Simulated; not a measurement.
# CH6BNS: single points with varied inputs

Aim: run CH6BNS under a spread of inputs, and see what each costs and gives.

Computed with an electronic-structure code, Gaussian basis. Level: the settings change from run to run.

## 1. The relaxed structure

An earlier PBE0-D4 in a triple-zeta def2 set relaxation fixed the geometry.

10 atoms, charge 0, spin multiplicity 1.

Atoms are counted from 1 here; the program's logs count them from 0.

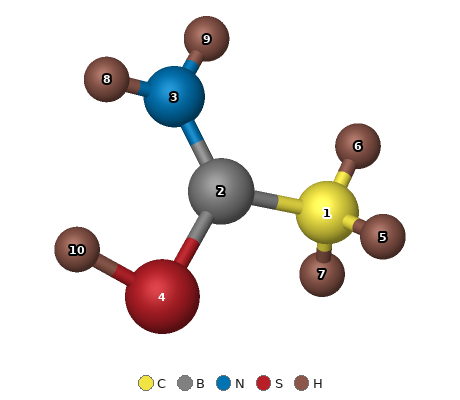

The structure; carbon yellow, boron grey, nitrogen blue, sulfur red, hydrogen brown; atoms are numbered from 1 in the order of the file.

Coordinates:

```xyz
10

C    -1.11152    0.58858   -0.59304
B     0.21297   -0.09844   -0.09667
N     0.46032   -0.31561    1.26101
S     1.41298   -0.59980   -1.38188
H    -0.89355    1.49291   -1.16877
H    -1.77412    0.86822    0.23009
H    -1.66994   -0.07406   -1.26092
H     1.28859   -0.75055    1.62697
H    -0.19906   -0.03959    1.96801
H     2.35644   -1.12297   -0.58181
```

## 2. CCSD/aug-cc-pVDZ

Set apart from the defaults: 2 DIIS vectors.

File in.yaml:

```yaml
crystal:
  periodic: [false, false, false]
  atoms:
    - {symbol: C, position_ang: [-1.111521, 0.588583, -0.593041]}
    - {symbol: B, position_ang: [0.212974, -0.098442, -0.096665]}
    - {symbol: N, position_ang: [0.460317, -0.315613, 1.261012]}
    - {symbol: S, position_ang: [1.412984, -0.599801, -1.381883]}
    - {symbol: H, position_ang: [-0.893555, 1.492913, -1.168768]}
    - {symbol: H, position_ang: [-1.774123, 0.868219, 0.230088]}
    - {symbol: H, position_ang: [-1.669941, -0.074056, -1.260923]}
    - {symbol: H, position_ang: [1.288588, -0.750550, 1.626973]}
    - {symbol: H, position_ang: [-0.199061, -0.039587, 1.968013]}
    - {symbol: H, position_ang: [2.356437, -1.122967, -0.581806]}
basis:
  gaussian: {orbitals: aug-cc-pVDZ}
hamiltonian: {xc: {name: HF}}
correlation: {method: ccsd, diis_vectors: 2}
```

Launch:

```sh
$ dft run in.yaml --threads 2 --pin off --events-out ev --progress --plain --max-ram 32768MiB --backend cpu
```

What it wrote:

```text
Functional definition: HF
  name "HF"
  cite "Fock, Z. Phys. 61, 126 (1930) doi:10.1007/BF01340294"
  parent pbe
  exchange = exact_x
  correlation = 0
1479 factors; integrals over basis functions are off by at most 7.5e-4 eV
mean field evaluation 1: about -14094.6557 eV, gradient 4.2e1 eV
mean field evaluation 2: about -14094.7069 eV, gradient 4.2e1 eV
mean field evaluation 4: about -14099.1402 eV, gradient 3.6e0 eV
mean field evaluation 8: about -14099.1987 eV, gradient 2.3e-1 eV
mean field evaluation 16: about -14094.6558 eV, gradient 4.2e1 eV
mean field -14099.19906297 eV, -518.1360087837 hartree, gradient 1.0e-6 eV, S^2 0.000000; 0 other end points of the search recorded, 0 dependent functions left out
8 core orbitals not correlated: weight in the atoms' cores, before any rotation towards them, 1.000 or more for the frozen orbitals, at most 0.000 for the correlated occupied ones
reference -14099.19906297 eV, -518.1360087837 hartree; 12, 12 occupied and 130, 130 virtual orbitals, 1479 factors
second order -15.33525510 eV of doubles, -0.00000000 eV of singles
cycle   1  -16.17727626 eV  change   -8.4e-1 eV  update   8.7e-2
cycle   2  -16.57256577 eV  change   -4.0e-1 eV  update   2.5e-2
cycle   3  -16.64562672 eV  change   -7.3e-2 eV  update   1.2e-2
cycle   4  -16.64612904 eV  change   -5.0e-4 eV  update   3.2e-3
cycle   5  -16.64515663 eV  change    9.7e-4 eV  update   1.5e-3
cycle   6  -16.64307665 eV  change    2.1e-3 eV  update   4.6e-4
cycle   7  -16.64222193 eV  change    8.5e-4 eV  update   2.3e-4
cycle   8  -16.64191685 eV  change    3.1e-4 eV  update   8.5e-5
cycle   9  -16.64183668 eV  change    8.0e-5 eV  update   3.6e-5
cycle  10  -16.64178947 eV  change    4.7e-5 eV  update   1.7e-5
cycle  11  -16.64178890 eV  change    5.6e-7 eV  update   7.7e-6
Total energy: -14115.84085187 eV, -518.7475832457 hartree
```

Run time: 17 s. Hardware: 2 threads, shared host; peak memory 1.2 GiB.

T1 0.012.

## 3. BHLYP/STO-3G

This run has high accuracy.

in.yaml: that of step 2 with these lines changed.

```diff
@@ -14,4 +14,5 @@
 basis:
-  gaussian: {orbitals: aug-cc-pVDZ}
-hamiltonian: {xc: {name: HF}}
-correlation: {method: ccsd, diis_vectors: 2}
+  gaussian: {orbitals: STO-3G}
+hamiltonian: {xc: {name: BHLYP}}
+accuracy: high
+output: {forces: true}
```

Launched as before.

What it wrote, shortened:

```text
Functional definition: BHLYP
  name "BHLYP"
  cite "Becke, J. Chem. Phys. 98, 1372 (1993) doi:10.1063/1.464304"
  cite "Becke, Phys. Rev. A 38, 3098 (1988) doi:10.1103/PhysRevA.38.3098"
  cite "Lee, Yang & Parr, Phys. Rev. B 37, 785 (1988) doi:10.1103/PhysRevB.37.785"
[...]
603 factors; integrals over basis functions are off by at most 2.5e-8 eV
[...]
mean field -13976.14853366 eV, -513.6139852382 hartree, gradient 1.6e-8 eV, S^2 0.000000; 0 other end points of the search recorded, 0 dependent functions left out
[...]
reference -13976.14855716 eV, -513.6139861020 hartree; 20, 20 occupied and 10, 10 virtual orbitals, 603 factors
Total energy: -13976.14855716 eV, -513.6139861020 hartree
Atom 0 at    -1.111521     0.588583    -0.593041 Å, force    -0.335721     0.163940    -0.004402 eV/Å
Atom 1 at     0.212974    -0.098442    -0.096665 Å, force     1.229921    -0.566918    -0.532589 eV/Å
Atom 2 at     0.460317    -0.315613     1.261012 Å, force    -0.431146     0.341046    -1.836536 eV/Å
Atom 3 at     1.412984    -0.599801    -1.381883 Å, force    -0.750925     0.325389     0.622795 eV/Å
Atom 4 at    -0.893555     1.492913    -1.168768 Å, force    -0.032555    -0.070632     0.084399 eV/Å
Atom 5 at    -1.774123     0.868219     0.230088 Å, force     0.057623    -0.022005    -0.114129 eV/Å
Atom 6 at    -1.669941    -0.074056    -1.260923 Å, force     0.030857     0.061786     0.091932 eV/Å
Atom 7 at     1.288588    -0.750550     1.626973 Å, force     1.028397    -0.545456     0.545729 eV/Å
Atom 8 at    -0.199061    -0.039587     1.968013 Å, force    -0.731930     0.293720     0.954372 eV/Å
Atom 9 at     2.356437    -1.122967    -0.581806 Å, force    -0.064521     0.019131     0.188429 eV/Å
Dipole moment:     0.071449    -0.069450     0.477498 e Å
```

Wall time 2.1 s (2 threads, shared host).

Largest force 1.917 eV/Å, dipole 2.34 D.

## 4. B97/cc-pVTZ

This run has coordinates scaled by 1.25, a point charge of 0.50 e beside it.

File in.yaml:

```yaml
crystal:
  periodic: [false, false, false]
  atoms:
    - {symbol: C, position_ang: [-1.389402, 0.735729, -0.741301]}
    - {symbol: B, position_ang: [0.266218, -0.123052, -0.120831]}
    - {symbol: N, position_ang: [0.575397, -0.394516, 1.576265]}
    - {symbol: S, position_ang: [1.766230, -0.749751, -1.727354]}
    - {symbol: H, position_ang: [-1.116944, 1.866142, -1.460959]}
    - {symbol: H, position_ang: [-2.217654, 1.085274, 0.287610]}
    - {symbol: H, position_ang: [-2.087426, -0.092570, -1.576154]}
    - {symbol: H, position_ang: [1.610735, -0.938187, 2.033716]}
    - {symbol: H, position_ang: [-0.248827, -0.049484, 2.460016]}
    - {symbol: H, position_ang: [2.945546, -1.403709, -0.727257]}
basis:
  gaussian: {orbitals: cc-pVTZ, point_charges: [{charge: 0.50, position_ang: [6.719, -0.433, 0.505]}]}
hamiltonian: {xc: {name: B97}}
```

The command is unchanged.

What it wrote, shortened:

```text
Functional definition: B97
  name "B97"
  cite "Becke, J. Chem. Phys. 107, 8554 (1997) doi:10.1063/1.475007"
[...]
      + integral(e_c_pw_opposite_spin*poly(b97_u_opposite, cos0, cos1, cos2))
1195 factors; their error is unknown
[...]
mean field -14129.59082952 eV, -519.2528856044 hartree, gradient 1.5e-5 eV, S^2 0.000000; 0 other end points of the search recorded, 0 dependent functions left out
reference -14129.59085787 eV, -519.2528866462 hartree; 20, 20 occupied and 188, 188 virtual orbitals, 1195 factors
Total energy: -14129.59085787 eV, -519.2528866462 hartree
```

It took 6.5 s on 2 threads, shared host.

## 5. PBE0/def2-mTZVPP

Options: atoms shaken by 0.15 Å, a grid of angular degree 47, a point charge of 0.50 e beside it, D4 dispersion.

File in.yaml:

```yaml
crystal:
  periodic: [false, false, false]
  atoms:
    - {symbol: C, position_ang: [-1.092705, 0.173927, -0.648600]}
    - {symbol: B, position_ang: [-0.029747, -0.113688, -0.060125]}
    - {symbol: N, position_ang: [0.523472, -0.332184, 1.354531]}
    - {symbol: S, position_ang: [1.385297, -0.588645, -1.622488]}
    - {symbol: H, position_ang: [-0.761078, 1.505660, -0.983919]}
    - {symbol: H, position_ang: [-1.836310, 0.692484, 0.182777]}
    - {symbol: H, position_ang: [-1.448181, -0.144536, -1.387404]}
    - {symbol: H, position_ang: [1.096988, -0.752033, 1.619065]}
    - {symbol: H, position_ang: [-0.180888, 0.157018, 1.982314]}
    - {symbol: H, position_ang: [2.369419, -1.044521, -0.448158]}
basis:
  gaussian: {orbitals: def2-mTZVPP, final_grid: {core_spheres: 20, valence_spheres: 16, degree: 47}, point_charges: [{charge: 0.50, position_ang: [5.055, 0.166, 0.597]}]}
hamiltonian: {xc: {name: PBE0}, dispersion: d4}
output: {forces: true}
```

Launched as before.

What it wrote, shortened:

```text
Functional definition: PBE0
  name "PBE0"
  cite "Adamo & Barone, J. Chem. Phys. 110, 6158 (1999) doi:10.1063/1.478522"
  cite "Perdew, Burke & Ernzerhof, Phys. Rev. Lett. 77, 3865 (1996) doi:10.1103/PhysRevLett.77.3865"
  parent pbe
[...]
1093 factors; integrals over basis functions are off by at most 9.4e-4 eV
[...]
mean field -14123.43083561 eV, -519.0265100033 hartree, gradient 6.3e-5 eV, S^2 0.000000; 0 other end points of the search recorded, 0 dependent functions left out
[...]
reference -14123.43086140 eV, -519.0265109514 hartree; 20, 20 occupied and 99, 99 virtual orbitals, 1093 factors
Total energy: -14123.59716386 eV, -519.0326224538 hartree
Atom 0 at    -1.092705     0.173927    -0.648600 Å, force    -8.953715    15.384745     6.657679 eV/Å
Atom 1 at    -0.029747    -0.113688    -0.060125 Å, force    17.486043    -6.052503     7.416338 eV/Å
Atom 2 at     0.523472    -0.332184     1.354531 Å, force   -24.970407    17.778003   -12.335850 eV/Å
Atom 3 at     1.385297    -0.588645    -1.622488 Å, force     1.491434    -0.844772     4.650163 eV/Å
Atom 4 at    -0.761078     1.505660    -0.983919 Å, force    -0.464211    -3.767558     0.523646 eV/Å
Atom 5 at    -1.836310     0.692484     0.182777 Å, force     0.630157    -1.980402    -1.996049 eV/Å
Atom 6 at    -1.448181    -0.144536    -1.387404 Å, force    -5.753146    -4.951162   -11.065312 eV/Å
Atom 7 at     1.096988    -0.752033     1.619065 Å, force    20.631548   -14.890580     9.487048 eV/Å
Atom 8 at    -0.180888     0.157018     1.982314 Å, force     1.900793    -1.556028    -0.389643 eV/Å
Atom 9 at     2.369419    -1.044521    -0.448158 Å, force    -1.962456     0.859560    -2.882399 eV/Å
Dipole moment:    -0.701937     0.312116     0.514865 e Å
```

Wall time 4.6 s (2 threads, shared host).

Largest force 33.042 eV/Å, dipole 4.44 D.

## 6. PBE0-DH/aug-pcseg-2

This run has a grid of angular degree 23, the search for lower states set to off.

File in.yaml:

```yaml
crystal:
  periodic: [false, false, false]
  atoms:
    - {symbol: C, position_ang: [-1.111521, 0.588583, -0.593041]}
    - {symbol: B, position_ang: [0.212974, -0.098442, -0.096665]}
    - {symbol: N, position_ang: [0.460317, -0.315613, 1.261012]}
    - {symbol: S, position_ang: [1.412984, -0.599801, -1.381883]}
    - {symbol: H, position_ang: [-0.893555, 1.492913, -1.168768]}
    - {symbol: H, position_ang: [-1.774123, 0.868219, 0.230088]}
    - {symbol: H, position_ang: [-1.669941, -0.074056, -1.260923]}
    - {symbol: H, position_ang: [1.288588, -0.750550, 1.626973]}
    - {symbol: H, position_ang: [-0.199061, -0.039587, 1.968013]}
    - {symbol: H, position_ang: [2.356437, -1.122967, -0.581806]}
basis:
  gaussian: {orbitals: aug-pcseg-2, final_grid: {core_spheres: 8, valence_spheres: 7, degree: 23}}
hamiltonian: {xc: {name: PBE0-DH}}
scf: {lower_state_search: off}
output: {forces: true}
```

Same command.

What it wrote, shortened:

```text
Functional definition: PBE0-DH
  name "PBE0-DH"
  cite "Brémond & Adamo, J. Chem. Phys. 135, 024106 (2011) doi:10.1063/1.3604569"
  cite "Perdew, Burke & Ernzerhof, Phys. Rev. Lett. 77, 3865 (1996) doi:10.1103/PhysRevLett.77.3865"
[...]
1970 factors; integrals over basis functions are off by at most 7.3e-4 eV
[...]
mean field -14129.78065187 eV, -519.2598614471 hartree, gradient 4.7e-6 eV, S^2 0.000000; 0 other end points of the search recorded, 0 dependent functions left out
8 core orbitals not correlated: weight in the atoms' cores, before any rotation towards them, 1.000 or more for the frozen orbitals, at most 0.000 for the correlated occupied ones
reference -14129.78068422 eV, -519.2598626357 hartree; 12, 12 occupied and 306, 306 virtual orbitals, 1970 factors
second order -22.37553194 eV of doubles, -0.00000000 eV of singles
[...]
Atom 1 at     0.212974    -0.098442    -0.096665 Å, force    -0.025276     0.009098     0.057542 eV/Å
Atom 2 at     0.460317    -0.315613     1.261012 Å, force     0.019012    -0.016772     0.097555 eV/Å
Atom 3 at     1.412984    -0.599801    -1.381883 Å, force     0.073657    -0.048378     0.156814 eV/Å
Atom 4 at    -0.893555     1.492913    -1.168768 Å, force    -0.029681    -0.129349     0.082936 eV/Å
Atom 5 at    -1.774123     0.868219     0.230088 Å, force     0.096924    -0.041073    -0.119003 eV/Å
Atom 6 at    -1.669941    -0.074056    -1.260923 Å, force     0.081118     0.093704     0.096035 eV/Å
Atom 7 at     1.288588    -0.750550     1.626973 Å, force    -0.179012     0.095181    -0.086582 eV/Å
Atom 8 at    -0.199061    -0.039587     1.968013 Å, force     0.142095    -0.059086    -0.165143 eV/Å
Atom 9 at     2.356437    -1.122967    -0.581806 Å, force    -0.110950     0.061917    -0.097376 eV/Å
Dipole moment:    -0.032447    -0.020563     0.512097 e Å
Checks for a lower state left out: starts, cluster_reference, orbital_swaps, neighbouring_geometries, increment
```

Wall time 45 s (2 threads, shared host); peak memory 1.4 GiB.

Largest force 0.226 eV/Å, dipole 2.47 D.

(Part 1 of 2 ends here.)
